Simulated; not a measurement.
**CH₅GeS: molecular dynamics (part 1 of 2)**

The run: molecular dynamics of CH₅GeS, multiplicity 2, SMILES [CH3][GeH][SH]. Method and program: UKS BLYP/6-31G*.

The geometry comes from this level: PBE0-D4/def2-TZVP. Figures and captions count atoms from 1; the log counts them from 0 in places.

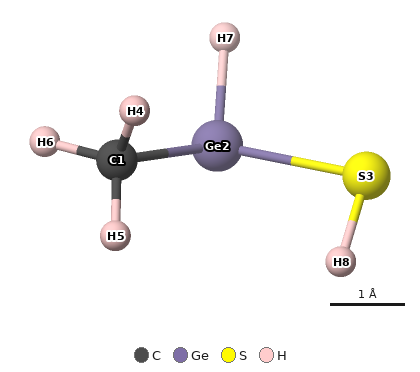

Fig. 1: The input geometry (ball-and-stick view, seen at a tilt; atoms are numbered from 1 in the order of the input). Sticks mark near contacts.

### Input file
```yaml
crystal:
  periodic: [false, false, false]
  atoms:
    - {symbol: C, position_ang: [-0.733304, 0.635152, -0.565766]}
    - {symbol: Ge, position_ang: [0.934594, -0.393299, -0.399911]}
    - {symbol: S, position_ang: [1.033815, -1.391604, 1.591237]}
    - {symbol: H, position_ang: [-0.786310, 1.357766, 0.250973]}
    - {symbol: H, position_ang: [-1.594803, -0.030382, -0.514954]}
    - {symbol: H, position_ang: [-0.745848, 1.162722, -1.520364]}
    - {symbol: H, position_ang: [2.173112, 0.541243, -0.392227]}
    - {symbol: H, position_ang: [-0.189056, -1.938697, 1.495014]}
basis:
  gaussian: {orbitals: "6-31G*"}
magnetization: {spin_polarized: true, initial_magnetization: 1}
hamiltonian: {xc: {name: BLYP}}
md: {timestep: 0.5 fs, n_steps: 30, ensemble: nvt_nose_hoover, temperature: 300, initial_velocities: maxwell_boltzmann, seed: 901}
```

Run on 4 threads of Arm Neoverse V1, 23 GiB of memory available, shared host.

Run as:
```bash
dft run in.yaml --threads 4 --pin off --events-out ev --progress --plain --max-ram 10444MiB
```

### Output
```
Functional definition: BLYP
  name "BLYP"
  cite "Becke, Phys. Rev. A 38, 3098 (1988) doi:10.1103/PhysRevA.38.3098"
  cite "Lee, Yang & Parr, Phys. Rev. B 37, 785 (1988) doi:10.1103/PhysRevB.37.785"
  parameter beta = 0.0042
  parameter a = 0.04918
  parameter b = 0.132
  parameter c = 0.2533
  parameter d = 0.349
  exchange = b88_x(beta = beta)
  correlation = lyp_c(a = a, b = b, c = c, d = d)
964 factors; their error is unknown
mean field evaluation 1: about -68457.2672 eV, gradient 3.9e1 eV
mean field evaluation 2: about -68444.0301 eV, gradient 5.9e1 eV
mean field evaluation 4: about -68464.2694 eV, gradient 3.7e0 eV
mean field evaluation 8: about -68464.3233 eV, gradient 1.5e-1 eV
mean field evaluation 16: about -68464.3234 eV, gradient 4.2e-5 eV
mean field -68464.32338928 eV, -2516.0174777709 hartree, gradient 4.2e-5 eV, S^2 0.750969; 0 other end points of the search recorded, 0 dependent functions left out
the calculation of the forces begins
reference -68464.32369776 eV, -2516.0174891074 hartree; 30, 29 occupied and 49, 50 virtual orbitals, 964 factors
md step     0: t =     0.00 fs  T =   300.0 K  F+E_penalty+E_count = -68464.32338928 eV  E_kin = 0.232668 eV  conserved = -68464.09072128 eV  (30 SCF iters)
these checks for a lower state are left out or cut short: starts, cluster_reference, orbital_swaps, neighbouring_geometries, increment
964 factors; their error is unknown
mean field -68464.32682406 eV, -2516.0176039967 hartree, gradient 1.0e-5 eV, S^2 0.750963; 0 other end points of the search recorded, 0 dependent functions left out
the calculation of the forces begins
reference -68464.32713293 eV, -2516.0176153475 hartree; 30, 29 occupied and 49, 50 virtual orbitals, 964 factors
md step     1: t =     0.50 fs  T =   304.3 K  F+E_penalty+E_count = -68464.32682406 eV  E_kin = 0.235985 eV  conserved = -68464.09083894 eV  (31 SCF iters)
[... from here on the SCF iterations and repeated set-up lines of each step are left out, up to the last step ...]
md step     2: t =     1.00 fs  T =   301.7 K  F+E_penalty+E_count = -68464.32490697 eV  E_kin = 0.234012 eV  conserved = -68464.09089502 eV  (32 SCF iters)
md step     3: t =     1.50 fs  T =   291.2 K  F+E_penalty+E_count = -68464.31673886 eV  E_kin = 0.225858 eV  conserved = -68464.09088057 eV  (33 SCF iters)
md step     4: t =     2.00 fs  T =   273.0 K  F+E_penalty+E_count = -68464.30252625 eV  E_kin = 0.211724 eV  conserved = -68464.09080188 eV  (33 SCF iters)
md step     5: t =     2.50 fs  T =   248.6 K  F+E_penalty+E_count = -68464.28348704 eV  E_kin = 0.192810 eV  conserved = -68464.09067787 eV  (33 SCF iters)
md step     6: t =     3.00 fs  T =   220.5 K  F+E_penalty+E_count = -68464.26156323 eV  E_kin = 0.171034 eV  conserved = -68464.09053315 eV  (33 SCF iters)
md step     7: t =     3.50 fs  T =   191.7 K  F+E_penalty+E_count = -68464.23903651 eV  E_kin = 0.148652 eV  conserved = -68464.09039270 eV  (33 SCF iters)
md step     8: t =     4.00 fs  T =   164.9 K  F+E_penalty+E_count = -68464.21813176 eV  E_kin = 0.127868 eV  conserved = -68464.09027806 eV  (27 SCF iters)
md step     9: t =     4.50 fs  T =   142.5 K  F+E_penalty+E_count = -68464.20067396 eV  E_kin = 0.110492 eV  conserved = -68464.09020381 eV  (26 SCF iters)
md step    10: t =     5.00 fs  T =   126.0 K  F+E_penalty+E_count = -68464.18784717 eV  E_kin = 0.097701 eV  conserved = -68464.09017759 eV  (27 SCF iters)
md step    11: t =     5.50 fs  T =   115.9 K  F+E_penalty+E_count = -68464.18007583 eV  E_kin = 0.089921 eV  conserved = -68464.09019799 eV  (27 SCF iters)
md step    12: t =     6.00 fs  T =   112.0 K  F+E_penalty+E_count = -68464.17704331 eV  E_kin = 0.086844 eV  conserved = -68464.09025636 eV  (27 SCF iters)
md step    13: t =     6.50 fs  T =   112.9 K  F+E_penalty+E_count = -68464.17783370 eV  E_kin = 0.087569 eV  conserved = -68464.09033765 eV  (28 SCF iters)
md step    14: t =     7.00 fs  T =   117.1 K  F+E_penalty+E_count = -68464.18117242 eV  E_kin = 0.090841 eV  conserved = -68464.09042356 eV  (32 SCF iters)
md step    15: t =     7.50 fs  T =   122.9 K  F+E_penalty+E_count = -68464.18571612 eV  E_kin = 0.095335 eV  conserved = -68464.09049655 eV  (32 SCF iters)
md step    16: t =     8.00 fs  T =   128.8 K  F+E_penalty+E_count = -68464.19032948 eV  E_kin = 0.099927 eV  conserved = -68464.09054458 eV  (32 SCF iters)
md step    17: t =     8.50 fs  T =   134.0 K  F+E_penalty+E_count = -68464.19427955 eV  E_kin = 0.103890 eV  conserved = -68464.09056300 eV  (32 SCF iters)
md step    18: t =     9.00 fs  T =   137.9 K  F+E_penalty+E_count = -68464.19730184 eV  E_kin = 0.106953 eV  conserved = -68464.09055728 eV  (32 SCF iters)
md step    19: t =     9.50 fs  T =   140.8 K  F+E_penalty+E_count = -68464.19951612 eV  E_kin = 0.109224 eV  conserved = -68464.09053953 eV  (30 SCF iters)
md step    20: t =    10.00 fs  T =   143.1 K  F+E_penalty+E_count = -68464.20122991 eV  E_kin = 0.110994 eV  conserved = -68464.09052555 eV  (32 SCF iters)
md step    21: t =    10.50 fs  T =   145.1 K  F+E_penalty+E_count = -68464.20269655 eV  E_kin = 0.112504 eV  conserved = -68464.09052802 eV  (32 SCF iters)
md step    22: t =    11.00 fs  T =   146.7 K  F+E_penalty+E_count = -68464.20392351 eV  E_kin = 0.113759 eV  conserved = -68464.09055042 eV  (32 SCF iters)
md step    23: t =    11.50 fs  T =   147.6 K  F+E_penalty+E_count = -68464.20461455 eV  E_kin = 0.114467 eV  conserved = -68464.09058568 eV  (32 SCF iters)
md step    24: t =    12.00 fs  T =   147.2 K  F+E_penalty+E_count = -68464.20427867 eV  E_kin = 0.114156 eV  conserved = -68464.09061753 eV  (32 SCF iters)
md step    25: t =    12.50 fs  T =   144.9 K  F+E_penalty+E_count = -68464.20247666 eV  E_kin = 0.112403 eV  conserved = -68464.09062671 eV  (31 SCF iters)
md step    26: t =    13.00 fs  T =   140.7 K  F+E_penalty+E_count = -68464.19910838 eV  E_kin = 0.109121 eV  conserved = -68464.09060063 eV  (32 SCF iters)
md step    27: t =    13.50 fs  T =   135.1 K  F+E_penalty+E_count = -68464.19460827 eV  E_kin = 0.104744 eV  conserved = -68464.09053852 eV  (32 SCF iters)
md step    28: t =    14.00 fs  T =   129.2 K  F+E_penalty+E_count = -68464.18995299 eV  E_kin = 0.100235 eV  conserved = -68464.09045348 eV  (32 SCF iters)
md step    29: t =    14.50 fs  T =   124.9 K  F+E_penalty+E_count = -68464.18645740 eV  E_kin = 0.096885 eV  conserved = -68464.09036914 eV  (33 SCF iters)
these checks for a lower state are left out or cut short: starts, cluster_reference, orbital_swaps, neighbouring_geometries, increment
964 factors; their error is unknown
mean field -68464.18542347 eV, -2516.0124076208 hartree, gradient 1.6e-5 eV, S^2 0.750907; 0 other end points of the search recorded, 0 dependent functions left out
the calculation of the forces begins
reference -68464.18573587 eV, -2516.0124191015 hartree; 30, 29 occupied and 49, 50 virtual orbitals, 964 factors
964 factors; their error is unknown
mean field evaluation 256: about -68464.1854 eV, gradient 6.1e-5 eV
mean field -68464.18542347 eV, -2516.0124076208 hartree, gradient 1.7e-5 eV, S^2 0.750907; 1 other end points of the search recorded, 0 dependent functions left out
the calculation of the forces begins
reference -68464.18573587 eV, -2516.0124191015 hartree; 30, 29 occupied and 49, 50 virtual orbitals, 964 factors
md step    30: t =    15.00 fs  T =   123.7 K  F+E_penalty+E_count = -68464.18542347 eV  E_kin = 0.095975 eV  conserved = -68464.09030892 eV  (29 SCF iters)
```

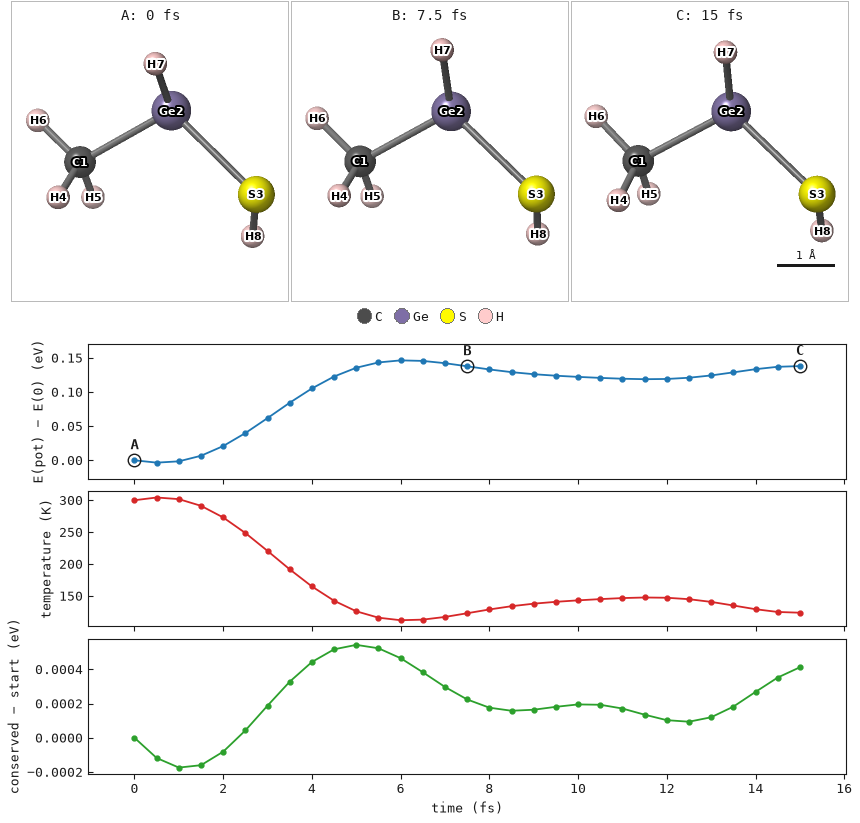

Fig. 2: Frames of the molecular dynamics (ball-and-stick, seen at a tilt) above the curves, on which the letters mark them. The trajectory kept here has 31 frames over 15 fs. The temperature starts at 300 K, ranges from 112 to 304 K and averages 137 K over the second half. The potential energy ends 0.138 eV above its first value. The conserved quantity stays within 0.00072 eV. After an unweighted best fit of the last frame on the first, the root-mean-square displacement is 0.13 Å.

```
Total energy: -68464.18573587 eV, -2516.0124191015 hartree
Atom 0 at    -0.738736     0.653940    -0.604248 Å, force    -0.569253     0.354033    -0.253054 eV/Å
Atom 1 at     0.927808    -0.388056    -0.389357 Å, force    -0.914838    -1.212769    -0.842321 eV/Å
Atom 2 at     1.047832    -1.397660     1.596441 Å, force    -0.095382    -0.397574     0.655844 eV/Å
Atom 3 at    -0.846629     1.328727     0.266632 Å, force    -0.046302     0.128244    -0.332284 eV/Å
Atom 4 at    -1.631167    -0.011090    -0.640861 Å, force     0.439938     0.097302     0.066183 eV/Å
Atom 5 at    -0.692784     1.198226    -1.579262 Å, force    -0.009594    -0.020562     0.580535 eV/Å
Atom 6 at     2.242421     0.291312    -0.607952 Å, force     0.975552     0.861610     0.057797 eV/Å
Atom 7 at    -0.106857    -2.123553     1.412435 Å, force     0.219878     0.189715     0.067299 eV/Å
Dipole moment:    -0.317367     0.187411    -0.194595 e Å
```

### Trajectory as extended XYZ (Å, eV, eV/Å), 31 frames, from step=0 to step=30
```
8
Properties=species:S:1:pos:R:3:forces:R:3 step=0 time_fs=0.0 energy=-68464.32339 temperature=300.0
C    -0.7333    0.6352   -0.5658   -0.2670   0.2153   0.0303
Ge    0.9346   -0.3933   -0.3999    0.2291  -0.3228  -0.7949
S     1.0338   -1.3916    1.5912    0.5382  -0.1284   0.7707
H    -0.7863    1.3578    0.2510   -0.0450   0.2450   0.2345
H    -1.5948   -0.0304   -0.5150   -0.2742  -0.1986   0.0018
H    -0.7458    1.1627   -1.5204    0.0005   0.1576  -0.3002
H     2.1731    0.5412   -0.3922    0.2968   0.2621   0.0660
H    -0.1891   -1.9387    1.4950   -0.4784  -0.2302  -0.0082
8
Properties=species:S:1:pos:R:3:forces:R:3 step=1 time_fs=0.5 energy=-68464.32682 temperature=304.3
C    -0.7330    0.6334   -0.5672   -0.2936   0.2806  -0.0529
Ge    0.9339   -0.3930   -0.3990    0.3788  -0.2816  -0.8397
S     1.0343   -1.3913    1.5905    0.3636  -0.2128   0.7818
H    -0.7799    1.3576    0.2479   -0.0772   0.2353   0.2695
H    -1.5973   -0.0334   -0.5164   -0.1920  -0.1139  -0.0193
H    -0.7379    1.1712   -1.5202   -0.0290   0.0610  -0.2215
H     2.1919    0.5346   -0.4068    0.1426   0.1744   0.0802
H    -0.1923   -1.9487    1.4917   -0.2931  -0.1429   0.0019
8
Properties=species:S:1:pos:R:3:forces:R:3 step=2 time_fs=1.0 energy=-68464.32491 temperature=301.7
C    -0.7327    0.6317   -0.5687   -0.3307   0.3627  -0.1291
Ge    0.9333   -0.3926   -0.3982    0.5314  -0.2407  -0.8867
S     1.0349   -1.3911    1.5898    0.1790  -0.3042   0.7909
H    -0.7737    1.3580    0.2454   -0.1087   0.2071   0.2823
H    -1.6003   -0.0368   -0.5179   -0.0980  -0.0200  -0.0400
H    -0.7300    1.1799   -1.5205   -0.0601  -0.0441  -0.1281
H     2.2111    0.5283   -0.4212   -0.0150   0.0879   0.0972
H    -0.1963   -1.9591    1.4883   -0.0981  -0.0486   0.0135
8
Properties=species:S:1:pos:R:3:forces:R:3 step=3 time_fs=1.5 energy=-68464.31674 temperature=291.2
C    -0.7326    0.6300   -0.5703   -0.3703   0.4607  -0.1893
Ge    0.9327   -0.3923   -0.3973    0.6809  -0.2037  -0.9349
S     1.0354   -1.3909    1.5891   -0.0021  -0.3963   0.7988
H    -0.7677    1.3589    0.2437   -0.1393   0.1616   0.2730
H    -1.6035   -0.0401   -0.5194   -0.0007   0.0756  -0.0594
H    -0.7222    1.1884   -1.5211   -0.0922  -0.1510  -0.0303
H     2.2302    0.5223   -0.4354   -0.1697   0.0066   0.1166
H    -0.2006   -1.9695    1.4850    0.0933   0.0465   0.0256
8
Properties=species:S:1:pos:R:3:forces:R:3 step=4 time_fs=2.0 energy=-68464.30253 temperature=273.0
C    -0.7325    0.6285   -0.5718   -0.4050   0.5719  -0.2273
Ge    0.9321   -0.3920   -0.3965    0.8220  -0.1732  -0.9836
S     1.0360   -1.3907    1.5885   -0.1690  -0.4838   0.8062
H    -0.7621    1.3601    0.2425   -0.1689   0.1014   0.2442
H    -1.6067   -0.0433   -0.5211    0.0919   0.1662  -0.0768
H    -0.7147    1.1966   -1.5218   -0.1245  -0.2530   0.0623
H     2.2489    0.5162   -0.4492   -0.3165  -0.0665   0.1379
H    -0.2046   -1.9799    1.4817    0.2701   0.1370   0.0373
8
Properties=species:S:1:pos:R:3:forces:R:3 step=5 time_fs=2.5 energy=-68464.28349 temperature=248.6
C    -0.7324    0.6270   -0.5734   -0.4290   0.6915  -0.2397
Ge    0.9315   -0.3917   -0.3957    0.9507  -0.1506  -1.0318
S     1.0365   -1.3905    1.5880   -0.3137  -0.5623   0.8135
H    -0.7569    1.3617    0.2420   -0.1971   0.0310   0.2001
H    -1.6097   -0.0461   -0.5230    0.1728   0.2456  -0.0918
H    -0.7075    1.2041   -1.5224   -0.1561  -0.3443   0.1416
H     2.2669    0.5101   -0.4628   -0.4516  -0.1295   0.1603
H    -0.2079   -1.9899    1.4785    0.4240   0.2186   0.0478
8
Properties=species:S:1:pos:R:3:forces:R:3 step=6 time_fs=3.0 energy=-68464.26156 temperature=220.5
C    -0.7325    0.6257   -0.5751   -0.4377   0.8139  -0.2261
Ge    0.9309   -0.3914   -0.3950    1.0643  -0.1368  -1.0783
S     1.0370   -1.3904    1.5875   -0.4306  -0.6286   0.8211
H    -0.7521    1.3632    0.2419   -0.2238  -0.0444   0.1460
H    -1.6122   -0.0483   -0.5252    0.2364   0.3091  -0.1038
H    -0.7006    1.2109   -1.5226   -0.1860  -0.4200   0.2014
H     2.2837    0.5036   -0.4760   -0.5724  -0.1813   0.1832
H    -0.2103   -1.9994    1.4755    0.5497   0.2881   0.0566
8
Properties=species:S:1:pos:R:3:forces:R:3 step=7 time_fs=3.5 energy=-68464.23904 temperature=191.7
C    -0.7326    0.6246   -0.5767   -0.4283   0.9328  -0.1880
Ge    0.9304   -0.3911   -0.3943    1.1608  -0.1319  -1.1224
S     1.0375   -1.3903    1.5871   -0.5166  -0.6803   0.8291
H    -0.7479    1.3647    0.2422   -0.2486  -0.1192   0.0877
H    -1.6142   -0.0498   -0.5275    0.2789   0.3533  -0.1127
H    -0.6942    1.2166   -1.5223   -0.2131  -0.4764   0.2373
H     2.2992    0.4966   -0.4887   -0.6771  -0.2217   0.2059
H    -0.2113   -2.0082    1.4725    0.6438   0.3433   0.0632
8
Properties=species:S:1:pos:R:3:forces:R:3 step=8 time_fs=4.0 energy=-68464.21813 temperature=164.9
C    -0.7329    0.6236   -0.5785   -0.3995   1.0423  -0.1286
Ge    0.9300   -0.3908   -0.3936    1.2392  -0.1355  -1.1631
S     1.0380   -1.3903    1.5868   -0.5698  -0.7159   0.8378
H    -0.7443    1.3659    0.2427   -0.2710  -0.1880   0.0307
H    -1.6156   -0.0504   -0.5302    0.2979   0.3760  -0.1186
H    -0.6883    1.2212   -1.5215   -0.2364  -0.5107   0.2467
H     2.3131    0.4892   -0.5009   -0.7648  -0.2508   0.2278
H    -0.2108   -2.0162    1.4698    0.7045   0.3826   0.0674
```

The run behind this (8 atoms in its input) took 37 s on 4 threads of Arm Neoverse V1. The machine was shared, so the time is rough. The program was a development build.
